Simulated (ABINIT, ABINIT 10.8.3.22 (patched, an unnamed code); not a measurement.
**Li2HN (R3m): one start, several treatments of the self-energy**

Wanted: the gap of Li2HN (R3m) under several approximations, with cost.

Calculated with ABINIT 10.8.3.22 (patched build); PBEsol and many-body steps on it, plane waves.

## (1) Starting point

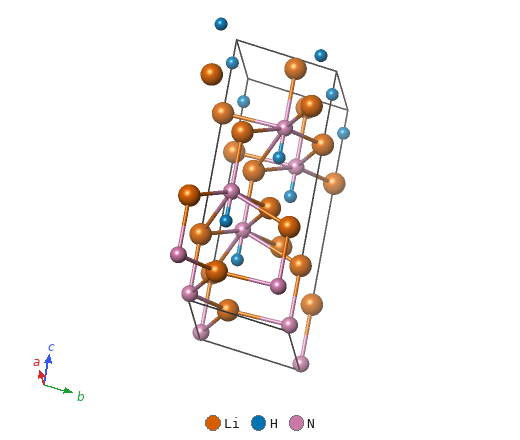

Start, viewed from a free direction; lithium orange, hydrogen blue, nitrogen pink. 2×1×1 cells are drawn. This picture shows the conventional cell, with its axes. Bonds to atoms that aren't drawn are left out. Some periodic images of atoms are drawn too.

The cell and positions are those that the Materials Project relaxed with its own functionals (PBE, PBE+U or r2SCAN), kept fixed.

## (2) Empty states on the mesh, 4×4×4 mesh, 91 bands

This step: ABINIT 10.8.3.22 (patched build); DFT, PBEsol, plane waves, norm-conserving pseudopotentials.

The sums over transitions need many empty states on a uniform mesh; this step solves for them.

File run.abi:

```
acell 3*1.0 Angstrom
rprim 
  1.801550854310 1.040125870694 3.032341226900
  -1.801550854310 1.040125870694 3.032341226900
  0.000000000000 -2.080251741389 3.032341226900
ntypat 3
znucl 3 1 7
natom 4
typat 1 1 2 3
xred 
  0.282210000000 0.282210000000 0.282210000000
  0.747246000000 0.747246000000 0.747246000000
  0.088517000000 0.088517000000 0.088517000000
  0.975026000000 0.975026000000 0.975026000000
pp_dirpath "pseudos"
pseudos "Li.upf, H.upf, N.upf"
ecut 36
ngkpt 4 4 4
nshiftk 1
shiftk 0 0 0
kptopt 1
chksymbreak 0
iscf -2
irdden 1
istwfk *1
nband 91
nbdbuf 8
tolwfr 1e-09
nstep 60
prtvol 0
indata_prefix "in"
outdata_prefix "out"
tmpdata_prefix "tmp"
```

On the command line:

```console
$ abinit run.abi > log
```

Numbers of over 12 decimals in the logs are rounded to 6 here.

The program printed:

```text
.Version 10.8.3.22 of ABINIT. v10.8.2 released Aug 2026.

 Symmetries : space group R3 m (#160); Bravais hR (rhombohedral)
[... echo of the input left out ...]
== DATASET  1 ==================================================================
-   mpi_nproc: 1, omp_nthreads: -1 (-1 if OMP is not activated)

--- !DatasetInfo
iteration_state: {dtset: 1, }
dimensions: {natom: 4, nkpt: 13, mband: 91, nsppol: 1, nspinor: 1, nspden: 1, mpw: 2393, }
cutoff_energies: {ecut:  36.0, pawecutdg:  -1.0, }
[...]
3.38784    3.46328    3.47474    3.47474    3.55878    3.55878    3.56822    3.60286
   3.60286    3.61822    3.61822    3.66678    3.68075    3.68075    3.72990    3.72993
   3.73372    3.75151    3.77851
 prteigrs : prtvol=0 or 1, do not print more k-points.

== END DATASET(S) ==============================================================
================================================================================

 -outvars: echo values of variables after computation  --------
            nband          91
             nkpt          13
          spgroup         160
 [... the other variables as echoed above ...]

 Calculation completed.
```

It took 65 s on 1 MPI rank of Arm Neoverse V1, shared host; peak memory 0.1 GiB.

Numbers from this step:

| Quantity | Value |
| --- | --- |
| gap | 2.408 eV |
| k of the valence top | 0, 0, 0 |
| k of the conduction bottom | 0, 0, 0 |
| least direct gap | 2.408 eV |
| k points computed | 13 |
| lowest point of the top converged band, above the valence top | 89.4855 eV |

On this mesh the gap is 2.408 eV.

The density comes from a self-consistent run that is not shown.

## (3) Screening, 4×4×4 mesh, 37 bands, screening to 114.3 eV

The RPA dielectric matrix is built and inverted for each q.

This step: RPA screening on PBEsol, plane waves, norm-conserving pseudopotentials.

Edit run.abi of step 2 so:

```diff
@@ -22,10 +22,11 @@
 chksymbreak 0
-iscf -2
-irdden 1
 istwfk *1
-nband 91
-nbdbuf 8
-tolwfr 1e-09
-nstep 60
-prtvol 0
+occopt 1
+irdwfk 1
+optdriver 3
+nband 37
+ecuteps 4.2
+inclvkb 2
+awtr 1
+symchi 1
 indata_prefix "in"
```

On the command line:

```console
$ abinit run.abi > log
```

The program printed:

```text
.Version 10.8.3.22 of ABINIT. v10.8.2 released Aug 2026.

 Symmetries : space group R3 m (#160); Bravais hR (rhombohedral)
[... echo of the input left out ...]
== DATASET  1 ==================================================================
-   mpi_nproc: 1, omp_nthreads: -1 (-1 if OMP is not activated)

--- !DatasetInfo
iteration_state: {dtset: 1, }
dimensions: {natom: 4, nkpt: 13, mband: 37, nsppol: 1, nspinor: 1, nspden: 1, mpw: 2393, }
cutoff_energies: {ecut:  36.0, pawecutdg:  -1.0, }
electrons: {nelect:   1.20000000E+01, charge:   0.00000000E+00, occopt:   1.00000000E+00, tsmear:   1.00000000E-02, }

 SCREENING: Calculation of the susceptibility and dielectric matrices

 Based on a program developped by R.W. Godby, V. Olevano, G. Onida, and L. Reining.
 Incorporated in ABINIT by V. Olevano, G.-M. Rignanese, and M. Torrent.
.Using double precision arithmetic ; gwpc =  8

[... cell and pseudopotentials left out ...]
--------------------------------------------------------------------------------

 ==== K-mesh for the wavefunctions ====
 Number of points in the irreducible wedge :    13
[... list of points left out ...]
 Together with  6 symmetry operations and time-reversal symmetry
 yields    64 points in the full Brillouin Zone.

 ==== Q-mesh for the screening function ====
 Number of points in the irreducible wedge :    13
[... list of points left out ...]
 Together with  6 symmetry operations and time-reversal symmetry
 yields    64 points in the full Brillouin Zone.

 setmesh: FFT mesh size selected  =    25x   25x   25
          total number of points  =        15625

 vcoul_init : cutoff-mode = AUXILIARY_FUNCTION
 q-points for optical limit:   1
     1)      0.000010    0.000020    0.000030

- screening: taking advantage of time-reversal symmetry
- Maximum band index for partially occupied states nbvw = 6
- Remaining bands to be divided among processors   nbcw = 31
- Number of bands treated by each node ~31

 Number of electrons calculated from density =   12.0000; Expected =   12.0000
 average of density, n =  0.052158
 r_s =    1.6603
 omega_plasma =   22.0301 [eV]

 calculating chi0 at frequencies [eV] :
  1    0.000000E+00    0.000000E+00
  2    0.000000E+00    2.203013E+01

--------------------------------------------------------------------------------
  q-point number  1        q = ( 0.000000, 0.000000, 0.000000) [r.l.u.]
--------------------------------------------------------------------------------
[... chi0 elements left out ...]
 For q-point:  0.000010 0.000020 0.000030
  dielectric constant =   3.6342
  dielectric constant without local fields =   4.1518

  Average fulfillment of the sum rule on Im[epsilon] for q-point    1 :     50.84  [%]
[... wings left out ...]
  q-point number  2        q = ( 0.250000, 0.000000, 0.000000) [r.l.u.]
--------------------------------------------------------------------------------
[... chi0 elements left out ...]
  Average fulfillment of the sum rule on Im[epsilon] for q-point    2 :     68.56  [%]

 [... 11 further q-points ...]
```

It took 21 s on 1 MPI rank; peak memory 0.19 GiB.

Numbers from this step:

```
ε∞ with local fields, on this mesh, along the program's q direction : 3.634
the same without local fields                                       : 4.152
plasma frequency                                                    : 22.03 eV
plane waves in the screening matrix                                 : 101
```

Local fields lower ε∞ by 12 %. On a Γ-centred mesh this coarse the value itself is usually too large, while a short band sum pulls it down.

## (4) G0W0, Godby-Needs plasmon pole

The self-energy is evaluated for the states that the input lists, and the levels follow from it, in one-shot runs by the linearised quasiparticle equation.

This step: G0W0 on PBEsol, plane waves, norm-conserving pseudopotentials.

Edit run.abi of step 3 so:

```diff
@@ -25,8 +25,15 @@
 irdwfk 1
-optdriver 3
+optdriver 4
 nband 37
+gwcalctyp 0
+ecutsigx 36
+symsigma 1
+nkptgw 1
+kptgw 
+  0.0000000000 0.0000000000 0.0000000000
+bdgw 
+  5 8
 ecuteps 4.2
-inclvkb 2
-awtr 1
-symchi 1
+irdscr 1
+ppmodel 1
 indata_prefix "in"
```

On the command line:

```console
$ abinit run.abi > log
```

The program printed:

```text
.Version 10.8.3.22 of ABINIT. v10.8.2 released Aug 2026.

 Symmetries : space group R3 m (#160); Bravais hR (rhombohedral)
[... echo of the input left out ...]
== DATASET  1 ==================================================================
-   mpi_nproc: 1, omp_nthreads: -1 (-1 if OMP is not activated)

--- !DatasetInfo
iteration_state: {dtset: 1, }
dimensions: {natom: 4, nkpt: 13, mband: 37, nsppol: 1, nspinor: 1, nspden: 1, mpw: 2393, }
cutoff_energies: {ecut:  36.0, pawecutdg:  -1.0, }
electrons: {nelect:   1.20000000E+01, charge:   0.00000000E+00, occopt:   1.00000000E+00, tsmear:   1.00000000E-02, }

 SIGMA: Calculation of the GW corrections

 Based on a program developped by R.W. Godby, V. Olevano, G. Onida, and L. Reining.
 Incorporated in ABINIT by V. Olevano, G.-M. Rignanese, and M. Torrent.
.Using double precision arithmetic ; gwpc =  8

[... cell and pseudopotentials left out ...]
--------------------------------------------------------------------------------

 ==== K-mesh for the wavefunctions ====
 Number of points in the irreducible wedge :    13
[... list of points left out ...]
 Together with  6 symmetry operations and time-reversal symmetry
 yields    64 points in the full Brillouin Zone.

 ==== Q-mesh for screening function ====
 Number of points in the irreducible wedge :    13
[... list of points left out ...]
 Together with  6 symmetry operations and time-reversal symmetry
 yields    64 points in the full Brillouin Zone.

 vcoul_init : cutoff-mode = AUXILIARY_FUNCTION
 q-points for optical limit:   1
     1)      0.000010    0.000020    0.000030
 setmesh: FFT mesh size selected  =    40x   40x   40
          total number of points  =        64000

 Number of electrons calculated from density =   12.0000; Expected =   12.0000
 average of density, n =  0.052158
 r_s =    1.6603
 omega_plasma =   22.0301 [eV]

 === KS Band Gaps ===
  >>>> For spin  1
   Minimum direct gap =   2.4084 [eV], located at k-point      :   0.0000  0.0000  0.0000
   Fundamental gap    =   2.4084 [eV], Top of valence bands at :   0.0000  0.0000  0.0000
                                       Bottom of conduction at :   0.0000  0.0000  0.0000
 SIGMA fundamental parameters:
 PLASMON POLE MODEL  1
 number of plane-waves for SigmaX                 2373
 number of plane-waves for SigmaC and W            101
 number of plane-waves for wavefunctions          2373
 number of bands                                    37
 number of independent spin polarizations            1
 number of spinorial components                      1
 number of k-points in IBZ                          13
 number of q-points in IBZ                          13
 number of symmetry operations                       6
 number of k-points in BZ                           64
 number of q-points in BZ                           64
 number of frequencies for dSigma/dE                 9
 frequency step for dSigma/dE [eV]                0.25
 number of omega for Sigma on real axis              0
 max omega for Sigma on real axis  [eV]           0.00
 zcut for avoiding poles [eV]                     0.10

 EPSILON^-1 parameters (SCR file):
 dimension of the eps^-1 matrix on file            101
 dimension of the eps^-1 matrix used               101
 number of plane-waves for wavefunctions          2373
 number of bands                                    37
 number of q-points in IBZ                          13
 number of frequencies                               2
 number of real frequencies                          1
 number of imag frequencies                          1

 matrix elements of self-energy operator (all in [eV])

 Perturbative Calculation

--- !SelfEnergy_ee
iteration_state: {dtset: 1, }
kpoint     : [   0.000,    0.000,    0.000, ]
spin       : 1
KS_gap     :    2.408
QP_gap     :    3.936
Delta_QP_KS:    1.528
data: !SigmaeeData |
     Band     E0 <VxcDFT>   SigX SigC(E0)      Z dSigC/dE  Sig(E)    E-E0       E
        5   1.344 -15.942 -19.982   3.322   0.772  -0.296 -16.495  -0.554   0.791
        6   1.344 -15.942 -19.982   3.322   0.772  -0.296 -16.495  -0.554   0.791
        7   3.753 -10.253  -5.816  -3.247   0.819  -0.221  -9.279   0.974   4.727
        8   8.129  -9.332  -4.079  -3.695   0.824  -0.213  -8.048   1.284   9.412

== END DATASET(S) ==============================================================
================================================================================

 -outvars: echo values of variables after computation  --------
           etotal      0.0000000000E+00
            nband          37
             nkpt          13
          spgroup         160
 [... the other variables as echoed above ...]

 Calculation completed.
```

The job ended after 3.4 s (1 MPI rank; peak memory 0.2 GiB).

This step gave:

* G0W0 gap on the points computed: 3.936 eV
* starting gap on the mesh: 2.408 eV
* k of the valence top: 0, 0, 0
* k of the conduction bottom: 0, 0, 0
* Z at the valence top: 0.772
* Z at the conduction bottom: 0.819
* least direct G0W0 gap on the computed points: 3.936 eV

The gap on the mesh goes from 2.41 eV to 3.94 eV, a correction of +1.53 eV.

## (5) G0W0, von der Linden-Horsch plasmon pole

Edit run.abi of step 4 so:

```diff
@@ -37,3 +37,3 @@
 irdscr 1
-ppmodel 1
+ppmodel 3
 indata_prefix "in"
```

On the command line:

```console
$ abinit run.abi > log
```

The program printed:

```text
.Version 10.8.3.22 of ABINIT. v10.8.2 released Aug 2026.

 Symmetries : space group R3 m (#160); Bravais hR (rhombohedral)
[... echo of the input left out ...]
== DATASET  1 ==================================================================
-   mpi_nproc: 1, omp_nthreads: -1 (-1 if OMP is not activated)

--- !DatasetInfo
iteration_state: {dtset: 1, }
dimensions: {natom: 4, nkpt: 13, mband: 37, nsppol: 1, nspinor: 1, nspden: 1, mpw: 2393, }
cutoff_energies: {ecut:  36.0, pawecutdg:  -1.0, }
electrons: {nelect:   1.20000000E+01, charge:   0.00000000E+00, occopt:   1.00000000E+00, tsmear:   1.00000000E-02, }

 SIGMA: Calculation of the GW corrections

 Based on a program developped by R.W. Godby, V. Olevano, G. Onida, and L. Reining.
 Incorporated in ABINIT by V. Olevano, G.-M. Rignanese, and M. Torrent.
.Using double precision arithmetic ; gwpc =  8

[... cell and pseudopotentials left out ...]
--------------------------------------------------------------------------------

 ==== K-mesh for the wavefunctions ====
 Number of points in the irreducible wedge :    13
[... list of points left out ...]
 Together with  6 symmetry operations and time-reversal symmetry
 yields    64 points in the full Brillouin Zone.

 ==== Q-mesh for screening function ====
 Number of points in the irreducible wedge :    13
[... list of points left out ...]
 Together with  6 symmetry operations and time-reversal symmetry
 yields    64 points in the full Brillouin Zone.

 vcoul_init : cutoff-mode = AUXILIARY_FUNCTION
 q-points for optical limit:   1
     1)      0.000010    0.000020    0.000030
 setmesh: FFT mesh size selected  =    40x   40x   40
          total number of points  =        64000

 Number of electrons calculated from density =   12.0000; Expected =   12.0000
[...]
number of k-points in IBZ                          13
 number of q-points in IBZ                          13
 number of symmetry operations                       6
 number of k-points in BZ                           64
 number of q-points in BZ                           64
 number of frequencies for dSigma/dE                 9
 frequency step for dSigma/dE [eV]                0.25
 number of omega for Sigma on real axis              0
 max omega for Sigma on real axis  [eV]           0.00
 zcut for avoiding poles [eV]                     0.10

 EPSILON^-1 parameters (SCR file):
 dimension of the eps^-1 matrix on file            101
 dimension of the eps^-1 matrix used               101
 number of plane-waves for wavefunctions          2373
 number of bands                                    37
 number of q-points in IBZ                          13
 number of frequencies                               2
 number of real frequencies                          1
 number of imag frequencies                          1

 matrix elements of self-energy operator (all in [eV])

 Perturbative Calculation

--- !SelfEnergy_ee
iteration_state: {dtset: 1, }
kpoint     : [   0.000,    0.000,    0.000, ]
spin       : 1
KS_gap     :    2.408
QP_gap     :    4.018
Delta_QP_KS:    1.610
data: !SigmaeeData |
     Band     E0 <VxcDFT>   SigX SigC(E0)      Z dSigC/dE  Sig(E)    E-E0       E
        5   1.344 -15.942 -19.982   3.108   0.848  -0.179 -16.733  -0.791   0.553
        6   1.344 -15.942 -19.982   3.108   0.848  -0.179 -16.733  -0.791   0.553
        7   3.753 -10.253  -5.816  -3.508   0.882  -0.134  -9.434   0.819   4.571
        8   8.129  -9.332  -4.079  -3.945   0.889  -0.125  -8.170   1.162   9.290

== END DATASET(S) ==============================================================
================================================================================

 -outvars: echo values of variables after computation  --------
           etotal      0.0000000000E+00
            nband          37
             nkpt          13
          spgroup         160
 [... the other variables as echoed above ...]

 Calculation completed.
```

Run time: 2.9 s. Hardware: 1 MPI rank; peak memory 0.2 GiB.

This step gave:

* G0W0 gap on the points computed: 4.018 eV
* starting gap on the mesh: 2.408 eV
* k of the valence top: 0, 0, 0
* k of the conduction bottom: 0, 0, 0
* Z at the valence top: 0.848
* Z at the conduction bottom: 0.882
* least direct G0W0 gap on the computed points: 4.018 eV

Against G0W0 in ABINIT (4×4×4 mesh, 37 bands, screening to 114.3 eV, Godby-Needs plasmon pole), the gap moves by +0.082 eV.

## (6) G0W0, Hybertsen-Louie plasmon pole

Edit run.abi of step 5 so:

```diff
@@ -37,3 +37,3 @@
 irdscr 1
-ppmodel 3
+ppmodel 2
 indata_prefix "in"
```

On the command line:

```console
$ abinit run.abi > log
```

The program printed:

```text
.Version 10.8.3.22 of ABINIT. v10.8.2 released Aug 2026.

 Symmetries : space group R3 m (#160); Bravais hR (rhombohedral)
[... echo of the input left out ...]
== DATASET  1 ==================================================================
-   mpi_nproc: 1, omp_nthreads: -1 (-1 if OMP is not activated)

--- !DatasetInfo
iteration_state: {dtset: 1, }
dimensions: {natom: 4, nkpt: 13, mband: 37, nsppol: 1, nspinor: 1, nspden: 1, mpw: 2393, }
cutoff_energies: {ecut:  36.0, pawecutdg:  -1.0, }
[...]
6   1.344 -15.942 -19.982   2.938   0.847  -0.181 -16.875  -0.933   0.411
        7   3.753 -10.253  -5.816  -3.494   0.869  -0.151  -9.434   0.819   4.571
        8   8.129  -9.332  -4.079  -3.979   0.870  -0.149  -8.224   1.108   9.236

== END DATASET(S) ==============================================================
================================================================================

 -outvars: echo values of variables after computation  --------
           etotal      0.0000000000E+00
            nband          37
             nkpt          13
          spgroup         160
 [... the other variables as echoed above ...]

 Calculation completed.
```

Wall time 3.9 s (1 MPI rank); peak memory 0.2 GiB.

This step gave:

```yaml
g0w0_gap_on_the_points_computed: 4.16 eV
starting_gap_on_the_mesh: 2.408 eV
k_of_the_valence_top: 0, 0, 0
k_of_the_conduction_bottom: 0, 0, 0
least_direct_g0w0_gap_on_the_computed_points: 4.16 eV
```

Against G0W0 in ABINIT (4×4×4 mesh, 37 bands, screening to 114.3 eV, Godby-Needs plasmon pole), the gap moves by +0.224 eV.

## (7) One-shot COHSEX

This step: one-shot COHSEX on PBEsol, plane waves, norm-conserving pseudopotentials.

Edit run.abi of step 6 so:

```diff
@@ -27,3 +27,3 @@
 nband 37
-gwcalctyp 0
+gwcalctyp 7
 ecutsigx 36
@@ -37,3 +37,2 @@
 irdscr 1
-ppmodel 2
 indata_prefix "in"
```

On the command line:

```console
$ abinit run.abi > log
```

The program printed:

```text
.Version 10.8.3.22 of ABINIT. v10.8.2 released Aug 2026.

 Symmetries : space group R3 m (#160); Bravais hR (rhombohedral)
[... echo of the input left out ...]
== DATASET  1 ==================================================================
-   mpi_nproc: 1, omp_nthreads: -1 (-1 if OMP is not activated)

--- !DatasetInfo
iteration_state: {dtset: 1, }
dimensions: {natom: 4, nkpt: 13, mband: 37, nsppol: 1, nspinor: 1, nspden: 1, mpw: 2393, }
cutoff_energies: {ecut:  36.0, pawecutdg:  -1.0, }
[...]
6   1.344 -15.942 -19.982   0.975   1.000   0.000 -19.007  -3.065  -1.720
        7   3.753 -10.253  -5.816  -4.445   1.000   0.000 -10.261  -0.008   3.744
        8   8.129  -9.332  -4.079  -4.986   1.000   0.000  -9.066   0.266   8.394

== END DATASET(S) ==============================================================
================================================================================

 -outvars: echo values of variables after computation  --------
           etotal      0.0000000000E+00
            nband          37
             nkpt          13
          spgroup         160
 [... the other variables as echoed above ...]

 Calculation completed.
```

It took 2.3 s on 1 MPI rank; peak memory 0.17 GiB.

Numbers from this step:

| Quantity | Value |
| --- | --- |
| quasiparticle gap on the points computed | 5.464 eV |
| starting gap on the mesh | 2.408 eV |
| k of the valence top | 0, 0, 0 |
| k of the conduction bottom | 0, 0, 0 |
| least direct quasiparticle gap on the computed points | 5.464 eV |

Against G0W0 in ABINIT (4×4×4 mesh, 37 bands, screening to 114.3 eV, Godby-Needs plasmon pole), the gap moves by +1.528 eV.

[end of part 1 of 2]

[Paths, hosts, dates, memory and timing lines, banners, echoed tables and standing remarks are left out of the program output.]

[Logs are printed without paths, hosts, clocks, repeated set-up lines and the standing remarks that a program may print on its own settings, such as how far it seeks lower states.]

[Runs of the session that timed out or met a known fault of the program may be left out.]

[Hosts, paths, dates, database ids (printed as entryN), source tags and the programs' standing remarks are cut or masked in the printed files.]

[G0W0 gaps are taken among the corrected bands and points alone; a level outside them can change the order at an edge.]

[Where the unnamed code stands beside ABINIT at settings called matched, ABINIT's density can come from a denser mesh and the files from another edition; pairs whose starting gaps differed by over 0.03 eV were left out, so agreement reads better than it is.]
